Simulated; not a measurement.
# Sc2Si2O7 (C2/m): the host for defect calculations

Aim: the runs on the perfect crystal Sc2Si2O7 (C2/m) that a defect calculation needs first.

Calculated with an electronic-structure code; plane-wave PAW DFT, PBEsol; relaxation of the defect-free supercell in its symmetry, in the first sound run; inputs show where later runs differ.

## (1) The structure

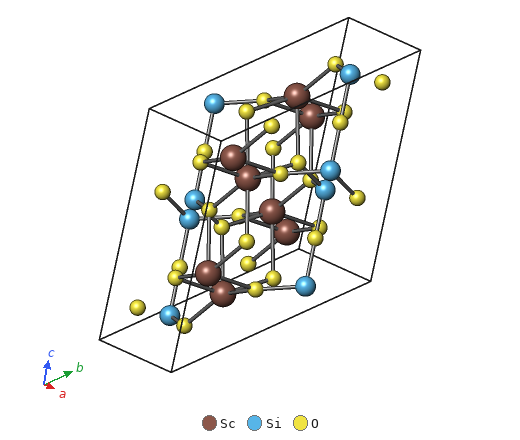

The cell as given, slightly off an axis (scandium brown, silicon blue, oxygen yellow). Bonds to atoms that aren't drawn are left out.

The cell holds 44 atoms: 8 Sc, 8 Si and 28 O. Cell: a = 9.701 Å, b = 7.119 Å, c = 10.679 Å, α = 62.3°, β = 50.9°, γ = 77.1°.

## (2) Defect free supercell relaxed in its symmetry

This cell, the one that will hold the defects, is built from the relaxed host. Its coarser k-points can move the atoms a little, so it is relaxed from the symmetric sites, as the reference for the test of stability.

Input file pristine.symmetric/input.yaml:

```yaml
crystal:
  lattice:
    - [-1.028474967, 8.4892219032, 4.5811432051]
    - [5.4509315024, 0.0, 4.5796669836]
    - [6.4794064694, 8.4892219032, -0.0014762215]
  atoms:
    - { symbol: Sc, position: [0.3452242233, 0.6547757767, 0.3452242233] }
    - { symbol: Sc, position: [0.3452242233, 0.6547757767, 0.8452242233] }
    - { symbol: Sc, position: [0.8452242233, 0.1547757767, 0.3452242233] }
    - { symbol: Sc, position: [0.8452242233, 0.1547757767, 0.8452242233] }
    - { symbol: Sc, position: [0.1547757767, 0.8452242233, 0.1547757767] }
    - { symbol: Sc, position: [0.1547757767, 0.8452242233, 0.6547757767] }
    - { symbol: Sc, position: [0.6547757767, 0.3452242233, 0.1547757767] }
    - { symbol: Sc, position: [0.6547757767, 0.3452242233, 0.6547757767] }
    - { symbol: Si, position: [0.0905907419, 0.3166889756, 0.4094092581] }
    - { symbol: Si, position: [0.0905907419, 0.3166889756, 0.9094092581] }
    - { symbol: Si, position: [0.5905907419, 0.8166889756, 0.4094092581] }
    - { symbol: Si, position: [0.5905907419, 0.8166889756, 0.9094092581] }
    - { symbol: Si, position: [0.4094092581, 0.1833110244, 0.0905907419] }
    - { symbol: Si, position: [0.4094092581, 0.1833110244, 0.5905907419] }
    - { symbol: Si, position: [0.9094092581, 0.6833110244, 0.0905907419] }
    - { symbol: Si, position: [0.9094092581, 0.6833110244, 0.5905907419] }
    - { symbol: O, position: [0.4328715412, 0.3552683751, 0.4083088129] }
    - { symbol: O, position: [0.4328715412, 0.3552683751, 0.9083088129] }
    - { symbol: O, position: [0.9328715412, 0.8552683751, 0.4083088129] }
    - { symbol: O, position: [0.9328715412, 0.8552683751, 0.9083088129] }
    - { symbol: O, position: [0.4083088129, 0.8035512708, 0.4328715412] }
    - { symbol: O, position: [0.4083088129, 0.8035512708, 0.9328715412] }
    - { symbol: O, position: [0.9083088129, 0.3035512708, 0.4328715412] }
    - { symbol: O, position: [0.9083088129, 0.3035512708, 0.9328715412] }
    - { symbol: O, position: [0.0671284588, 0.1447316249, 0.0916911871] }
    - { symbol: O, position: [0.0671284588, 0.1447316249, 0.5916911871] }
    - { symbol: O, position: [0.5671284588, 0.6447316249, 0.0916911871] }
    - { symbol: O, position: [0.5671284588, 0.6447316249, 0.5916911871] }
    - { symbol: O, position: [0.0916911871, 0.6964487292, 0.0671284588] }
    - { symbol: O, position: [0.0916911871, 0.6964487292, 0.5671284588] }
    - { symbol: O, position: [0.5916911871, 0.1964487292, 0.0671284588] }
    - { symbol: O, position: [0.5916911871, 0.1964487292, 0.5671284588] }
    - { symbol: O, position: [0.25, 0.25, 0.25] }
    - { symbol: O, position: [0.25, 0.25, 0.75] }
    - { symbol: O, position: [0.75, 0.75, 0.25] }
    - { symbol: O, position: [0.75, 0.75, 0.75] }
    - { symbol: O, position: [0.3377401409, 0.9408309031, 0.1622598591] }
    - { symbol: O, position: [0.3377401409, 0.9408309031, 0.6622598591] }
    - { symbol: O, position: [0.8377401409, 0.4408309031, 0.1622598591] }
    - { symbol: O, position: [0.8377401409, 0.4408309031, 0.6622598591] }
    - { symbol: O, position: [0.1622598591, 0.5591690969, 0.3377401409] }
    - { symbol: O, position: [0.1622598591, 0.5591690969, 0.8377401409] }
    - { symbol: O, position: [0.6622598591, 0.0591690969, 0.3377401409] }
    - { symbol: O, position: [0.6622598591, 0.0591690969, 0.8377401409] }
basis:
  ecutwfc: 420
  xc_grid: 2
hamiltonian:
  xc: pbesol
kpoints:
  mp_grid: { grid: [1, 1, 1] }
scf:
  occupations: { method: fermi_dirac, width: 0.01 }
  max_iter: 100
  lower_state_search: "off"
output:
  forces: true
relax:
  f_tol: 0.015
  max_steps: 60
  escape_saddle: false
checkpoint:
  write: "../pristine.symmetric.run"
  compress: false
  write_wavefunctions: false
  write_every: 100000
```

On the command line:

```
$ dft run input.yaml --threads 4 --pin off --max-ram 9420MiB --backend cpu --events-out ev --progress --plain --runs-dir out
```

Numbers of over 12 decimals in the logs are rounded to 6 here.

What it wrote:

```text
[... repeated set-up lines and file paths are left out, and long positions are rounded to six places ...]
Engine: dft, aarch64-unknown-linux-gnu
Pseudopotentials: kind: paw
Pseudopotential: Sc, paw, valence charge 11, recommended cutoff 420 eV (normal), Sc.paw
Pseudopotential: Si, paw, valence charge 4, recommended cutoff 420 eV (normal), Si.paw
Pseudopotential: O, paw, valence charge 6, recommended cutoff 420 eV (normal), O.paw
Functional definition: PBEsol
  exchange = pbesol_x
  correlation = pbesol_c
Crystal: 44 atoms, lattice volume = 503.947 Å³
Basis set: ecut = 420 eV, 9853 PW (Γ), exchange–correlation on 144×96×144 points (8 copies of the dense FFT grid, shifted against one another)
Bands: 188, of which v1, the nominal top of the filled ones, is band 144 counted from 1 (143 counted from 0)
Symmetry: 16 space group operations
Space group: C2/m (ITA 12), of the structure as read, at distance tolerance 8.0e-5 Å
k-points: 1
Non-local potential: Sc, projectors of the file, l = 0: 3, l = 1: 2, l = 2: 3, l = 3: 1
Non-local potential: Si, projectors of the file, l = 0: 2, l = 1: 2, l = 2: 2
Non-local potential: O, projectors of the file, l = 0: 2, l = 1: 2, l = 2: 1
PAW form: soft (Blöchl's): semilocal exchange-correlation on the pseudo side does not see the compensation charge
PAW frozen core: Sc, regenerated for the run's functional, and the local potential with it (the file was generated under x = pbe(κ = 0.804, μ = 0.219515), c = pbe(β = 0.066725))
PAW frozen core: Si, regenerated for the run's functional, and the local potential with it (the file was generated under x = pbe(κ = 0.804, μ = 0.219515), c = pbe(β = 0.066725))
PAW frozen core: O, regenerated for the run's functional, and the local potential with it (the file was generated under x = pbe(κ = 0.804, μ = 0.219515), c = pbe(β = 0.066725))
PAW one-centre angular grid: Sc, 590 points (default); XC on 64 Gauss nodes
PAW one-centre angular grid: Si, 110 points (default); XC on 64 Gauss nodes
PAW one-centre angular grid: O, 110 points (default); XC on 64 Gauss nodes
Initial density: superposition of atomic densities (neutral atoms: chi_scale 0, normalization atom), corrected by the library's trained network
Initial wavefunctions: pseudopotential atomic-orbital guess
Functional: x = pbesol(κ = 0.804, μ = 0.123457), c = pbesol(β = 0.046)
SCF iter   1: F=—  HF=-37637.599217 eV  |F-HF|=—  |Δ(HF+E_count)|=         —  Δρ=1.39e-2  dr2=7.51e-1  ethr=1.77e-3  ⟨swp⟩=6.0  Hψ=785  notcnv=0
preconditioner: auto → Resta (q_TF=auto, 2.485 Å⁻¹)  ε∞=4.0  [insulator: Δε(μ)=4.250 eV  Ē_g=15.863 eV  σ=0.010 eV  W_gap=1.00  n_scr=134 (ndim 8)  ℏωp=27.3 eV  f_vac=0.049  D(μ)=0.00/eV (n_scr^D=0)  ε∞_Penn≈4.0]
SCF iter   2: F=—  HF=-37637.393335 eV  |F-HF|=—  |Δ(HF+E_count)|=   2.06e-1  Δρ=2.87e-3  dr2=2.59e-2  ethr=2.61e-4  ⟨swp⟩=2.0  Hψ=319  notcnv=0  defer=39
SCF iter   3: F=—  HF=-37637.388858 eV  |F-HF|=—  |Δ(HF+E_count)|=   4.48e-3  Δρ=1.18e-3  dr2=4.59e-3  ethr=9.00e-6  ⟨swp⟩=3.0  Hψ=285  notcnv=0  defer=39
SCF iter   4: F=—  HF=-37637.389322 eV  |F-HF|=—  |Δ(HF+E_count)|=   4.64e-4  Δρ=4.49e-4  dr2=7.63e-4  ethr=1.59e-6  ⟨swp⟩=3.0  Hψ=298  notcnv=0  defer=39
SCF iter   5: F=—  HF=-37637.389384 eV  |F-HF|=—  |Δ(HF+E_count)|=   6.23e-5  Δρ=1.26e-4  dr2=6.65e-5  ethr=2.65e-7  ⟨swp⟩=2.0  Hψ=261  notcnv=0  defer=39
SCF iter   6: F=-37637.389417 eV  HF=-37637.389413 eV  |F-HF|=4.34e-6  |Δ(HF+E_count)|=   2.85e-5  Δρ=3.17e-5  dr2=4.20e-6  ethr=1.95e-9  ⟨swp⟩=3.0  Hψ=593  notcnv=0
SCF 1 converged in 6 iterations: F = -37637.389417 eV  dr2 = 4.20e-6
  greatest PAW one-centre occupation: 0.998 electrons in one spin orbital (limit 2), on the Sc atom at site 7 (counted from 0), in its partial waves of l = 0
relax step   1: F+E_penalty+E_count = -37637.38941722 eV  Δ(F+E_penalty+E_count) = +0.000e0 eV  max|allowed force component| = 5.827e-2 eV/Å  Δτ_max = 0.0000 Å  (6 SCF iters, dr2 threshold 5.63e-6 eV, accepted)
[... the SCF cycles and remarks between the steps are left out from here to the last step ...]
relax step   2: F+E_penalty+E_count = -37637.39244828 eV  Δ(F+E_penalty+E_count) = -3.031e-3 eV  max|allowed force component| = 2.894e-2 eV/Å  Δτ_max = 0.0061 Å  (5 SCF iters, accepted)
relax step   3: F+E_penalty+E_count = -37637.39314607 eV  Δ(F+E_penalty+E_count) = -6.978e-4 eV  max|allowed force component| = 1.517e-2 eV/Å  Δτ_max = 0.0025 Å  (5 SCF iters, accepted)
SCF iter   1: F=—  HF=-37637.393026 eV  |F-HF|=—  |Δ(HF+E_count)|=         —  Δρ=1.22e-4  dr2=8.27e-5  ethr=9.90e-8  ⟨swp⟩=2.0  Hψ=337  notcnv=0  defer=39
SCF iter   2: F=—  HF=-37637.393195 eV  |F-HF|=—  |Δ(HF+E_count)|=   1.69e-4  Δρ=5.47e-5  dr2=1.54e-5  ethr=2.87e-8  ⟨swp⟩=3.0  Hψ=333  notcnv=0  defer=39
SCF iter   3: F=—  HF=-37637.393191 eV  |F-HF|=—  |Δ(HF+E_count)|=   4.50e-6  Δρ=2.44e-5  dr2=2.94e-6  ethr=5.35e-9  ⟨swp⟩=2.0  Hψ=233  notcnv=0  defer=39
SCF iter   4: F=—  HF=-37637.393190 eV  |F-HF|=—  |Δ(HF+E_count)|=   7.74e-7  Δρ=5.08e-6  dr2=1.63e-7  ethr=1.02e-9  ⟨swp⟩=2.0  Hψ=229  notcnv=0  defer=39
SCF iter   5: F=-37637.393190 eV  HF=-37637.393190 eV  |F-HF|=9.16e-9  |Δ(HF+E_count)|=   2.21e-9  Δρ=2.27e-6  dr2=2.32e-8  ethr=3.47e-11  ⟨swp⟩=4.0  Hψ=541  notcnv=0
SCF 4 converged in 5 iterations: F = -37637.393190 eV  dr2 = 2.32e-8
relax step   4: F+E_penalty+E_count = -37637.39318979 eV  Δ(F+E_penalty+E_count) = -4.373e-5 eV  max|allowed force component| = 9.088e-3 eV/Å  Δτ_max = 0.0010 Å  (5 SCF iters, accepted)
SCF converged after 5 iterations
Free energy (F): -37637.393190 eV
Harris-Foulkes:  -37637.393190 eV  (|F-HF|=9.16e-9)
Internal energy: -37637.393190 eV  (E = F + TS)
E sigma→0 (E₀):  -37637.393190 eV
Fermi energy:    8.350237 eV
--- Per-component energies (eV) ---
  E_band       = -1635.506389
  E_kinetic    = 7422.665920
  E_local      = -18036.030539  (includes V_loc(G=0)·N_el)
  E_nonlocal   = 2177.697656
  E_hartree    = 6405.424800
  E_xc         = -3337.221526
  E_vxc        = -4065.009305  (∫ρ·V_xc dr)
  E_paw        = -15717.636550  (= ΣΔE_a)
  E_vpaw       = -1945.747920  (= ΣTr[D̂ρ^β])
  E_aug_tail   = 0.070893  (compensation charges beyond the density's cutoff)
  E_ewald      = -16554.636590
  E_core_change = 2.272747  (= ΣΔE_core)
  E_smearing   = -0.000000  (= −TS)
  E_closure    = 0.000000  (closes the sum)
  Σ components = -37637.393190   (vs F -37637.393190, Δ=0.00e0)
--- Forces (eV/Å), atoms counted from 1 ---
  atom   1  Sc    -0.00000000    -0.00338592     0.00000000
  atom   2  Sc    -0.00000000    -0.00338592     0.00000000
  atom   3  Sc    -0.00000000    -0.00338592     0.00000000
  atom   4  Sc    -0.00000000    -0.00338592     0.00000000
  atom   5  Sc     0.00000000     0.00338592     0.00000000
  atom   6  Sc     0.00000000     0.00338592     0.00000000
  atom   7  Sc     0.00000000     0.00338592     0.00000000
  atom   8  Sc     0.00000000     0.00338592     0.00000000
  atom   9  Si     0.00447030    -0.00000000     0.00308559
  atom  10  Si     0.00447030    -0.00000000     0.00308559
  atom  11  Si     0.00447030    -0.00000000     0.00308559
  atom  12  Si     0.00447030    -0.00000000     0.00308559
  atom  13  Si    -0.00447030     0.00000000    -0.00308559
  atom  14  Si    -0.00447030     0.00000000    -0.00308559
  atom  15  Si    -0.00447030     0.00000000    -0.00308559
  atom  16  Si    -0.00447030     0.00000000    -0.00308559
  atom  17  O      0.00023480     0.00908850    -0.00415453
  atom  18  O      0.00023480     0.00908850    -0.00415453
  atom  19  O      0.00023480     0.00908850    -0.00415453
  atom  20  O      0.00023480     0.00908850    -0.00415453
  atom  21  O     -0.00023480     0.00908850     0.00415453
  atom  22  O     -0.00023480     0.00908850     0.00415453
  atom  23  O     -0.00023480     0.00908850     0.00415453
  atom  24  O     -0.00023480     0.00908850     0.00415453
  atom  25  O     -0.00023480    -0.00908850     0.00415453
  atom  26  O     -0.00023480    -0.00908850     0.00415453
  atom  27  O     -0.00023480    -0.00908850     0.00415453
  atom  28  O     -0.00023480    -0.00908850     0.00415453
  atom  29  O      0.00023480    -0.00908850    -0.00415453
  atom  30  O      0.00023480    -0.00908850    -0.00415453
  atom  31  O      0.00023480    -0.00908850    -0.00415453
  atom  32  O      0.00023480    -0.00908850    -0.00415453
  atom  33  O      0.00000000     0.00000000     0.00000000
  atom  34  O      0.00000000     0.00000000    -0.00000000
  atom  35  O     -0.00000000     0.00000000    -0.00000000
  atom  36  O     -0.00000000     0.00000000     0.00000000
  atom  37  O      0.00170711    -0.00000000     0.00527762
  atom  38  O      0.00170711    -0.00000000     0.00527762
  atom  39  O      0.00170711    -0.00000000     0.00527762
  atom  40  O      0.00170711    -0.00000000     0.00527762
  atom  41  O     -0.00170711     0.00000000    -0.00527762
  atom  42  O     -0.00170711     0.00000000    -0.00527762
  atom  43  O     -0.00170711     0.00000000    -0.00527762
  atom  44  O     -0.00170711     0.00000000    -0.00527762
  max |Σ_I F_I| component: 2.17e-18 eV/Å
--- Relaxed structure (4 steps of the walk, 4 accepted, 0 SCFs on fresh bases) ---
  F+E_penalty+E_count = -37637.39318979 eV   max|allowed force component| = 9.088e-3 eV/Å
  atoms:
    - { symbol: Sc, position: [0.345063, 0.654937, 0.345063] }
    - { symbol: Sc, position: [0.345063, 0.654937, 0.845063] }
    - { symbol: Sc, position: [0.845063, 0.154937, 0.345063] }
    - { symbol: Sc, position: [0.845063, 0.154937, 0.845063] }
    - { symbol: Sc, position: [0.154937, 0.845063, 0.154937] }
    - { symbol: Sc, position: [0.154937, 0.845063, 0.654937] }
    - { symbol: Sc, position: [0.654937, 0.345063, 0.154937] }
    - { symbol: Sc, position: [0.654937, 0.345063, 0.654937] }
    - { symbol: Si, position: [0.090525, 0.316483, 0.409475] }
    - { symbol: Si, position: [0.090525, 0.316483, 0.909475] }
    - { symbol: Si, position: [0.590525, 0.816483, 0.409475] }
    - { symbol: Si, position: [0.590525, 0.816483, 0.909475] }
    - { symbol: Si, position: [0.409475, 0.183517, 0.090525] }
    - { symbol: Si, position: [0.409475, 0.183517, 0.590525] }
    - { symbol: Si, position: [0.909475, 0.683517, 0.090525] }
    - { symbol: Si, position: [0.909475, 0.683517, 0.590525] }
    - { symbol: O, position: [0.432320, 0.355343, 0.408535] }
    - { symbol: O, position: [0.432320, 0.355343, 0.908535] }
    - { symbol: O, position: [0.932320, 0.855343, 0.408535] }
    - { symbol: O, position: [0.932320, 0.855343, 0.908535] }
    - { symbol: O, position: [0.408535, 0.803801, 0.432320] }
    - { symbol: O, position: [0.408535, 0.803801, 0.932320] }
    - { symbol: O, position: [0.908535, 0.303801, 0.432320] }
    - { symbol: O, position: [0.908535, 0.303801, 0.932320] }
    - { symbol: O, position: [0.067680, 0.144657, 0.091465] }
    - { symbol: O, position: [0.067680, 0.144657, 0.591465] }
    - { symbol: O, position: [0.567680, 0.644657, 0.091465] }
    - { symbol: O, position: [0.567680, 0.644657, 0.591465] }
    - { symbol: O, position: [0.091465, 0.696199, 0.067680] }
    - { symbol: O, position: [0.091465, 0.696199, 0.567680] }
    - { symbol: O, position: [0.591465, 0.196199, 0.067680] }
    - { symbol: O, position: [0.591465, 0.196199, 0.567680] }
    - { symbol: O, position: [0.25, 0.250000, 0.250000] }
    - { symbol: O, position: [0.25, 0.250000, 0.75] }
    - { symbol: O, position: [0.75, 0.750000, 0.250000] }
    - { symbol: O, position: [0.750000, 0.75, 0.75] }
    - { symbol: O, position: [0.338651, 0.940821, 0.161349] }
    - { symbol: O, position: [0.338651, 0.940821, 0.661349] }
    - { symbol: O, position: [0.838651, 0.440821, 0.161349] }
    - { symbol: O, position: [0.838651, 0.440821, 0.661349] }
    - { symbol: O, position: [0.161349, 0.559179, 0.338651] }
    - { symbol: O, position: [0.161349, 0.559179, 0.838651] }
    - { symbol: O, position: [0.661349, 0.059179, 0.338651] }
    - { symbol: O, position: [0.661349, 0.059179, 0.838651] }
```

Elapsed: 6.1 s, on 4 threads of Arm Neoverse V2, shared host; peak memory 0.66 GiB.

Relaxation path:

```csv
step,energy less that of the first step (eV),largest force component (eV/Å)
1,0.0000,0.0583
2,-0.0030,0.0289
3,-0.0037,0.0152
4,-0.0038,0.0091
```

The run keeps the 16 symmetry operations that it works with, so distortions that break them were not tested.

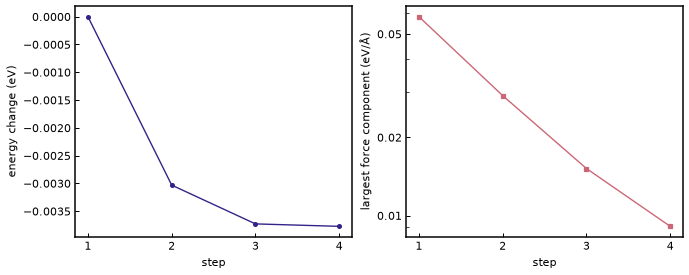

Energy and largest force along the relaxation.

First to last step the energy falls by 0.004 eV; the largest move, 0.008 Å, is that of O40 and 7 other atoms alike.

[end of part 1 of 2]

[Logs are printed without paths, hosts, clocks, repeated set-up lines and the standing remarks that a program may print on its own settings, such as how far it seeks lower states.]

[Hosts, paths, dates, database ids (printed as entryN), source tags and the programs' standing remarks are cut or masked in the printed files.]

[Runs of the host that timed out are not shown.]

[For some hosts the program warned that the k-mesh of the response run may be too coarse for force constants and the static dielectric constant; such warnings are not always shown.]
